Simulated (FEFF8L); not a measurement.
# EXAFS of VO₂ at the V K edge

VO₂ in the orthorhombic space group Pnnm; a = 4.479 Å, b = 4.530 Å and c = 3.038 Å. The EXAFS of the V atoms was computed with FEFF from the structure: scattering paths within 4.5 Å, amplitude factor 1. Left: the oscillations, weighted by k². Right: the size of their Fourier transform over k from 3 to 14.5 1/Å. Ticks at the foot mark the neighbours' distances.

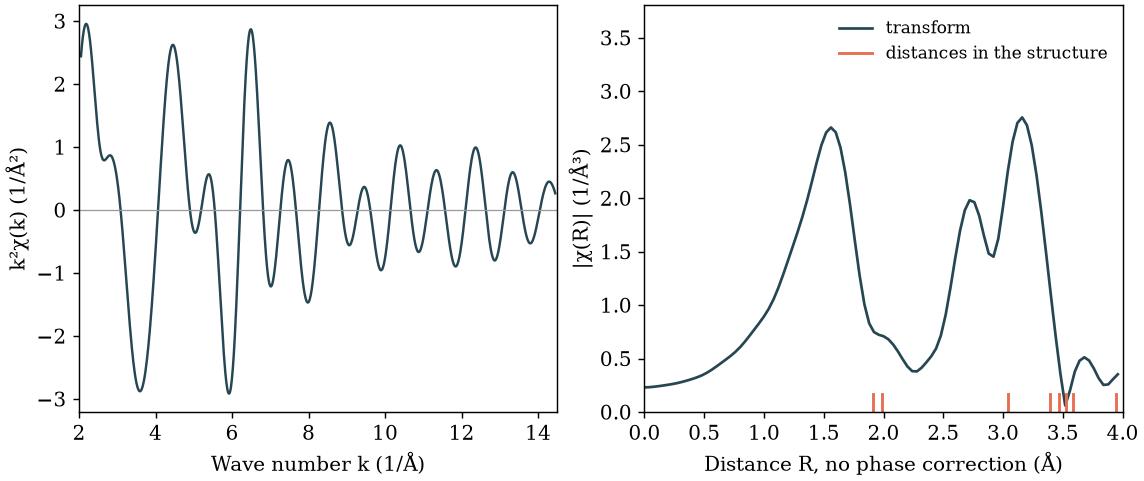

The transform's first clear peak stands at 1.56 Å, 0.40 Å short of the nearest shell (two O at 1.91 Å and four O at 1.99 Å): without a phase correction peaks appear at too small a distance. Farther out follow two V at 3.04 Å, two O at 3.39 Å, two O at 3.47 Å, eight V at 3.53 Å and four O at 3.59 Å. The highest peak lies at 3.16 Å. Thermal motion is put in for 77 K by a Debye model, whose Debye temperature of 580 K is assumed. As all pairs share one Debye temperature, stiff bonds come out too soft and soft ones too stiff. The cell comes from a calculation, not from diffraction.

Measured cost: 2.3 min on 1 thread of Arm Neoverse V1, overloaded host (FEFF8L, EXAFS paths, VO2, core hole full).
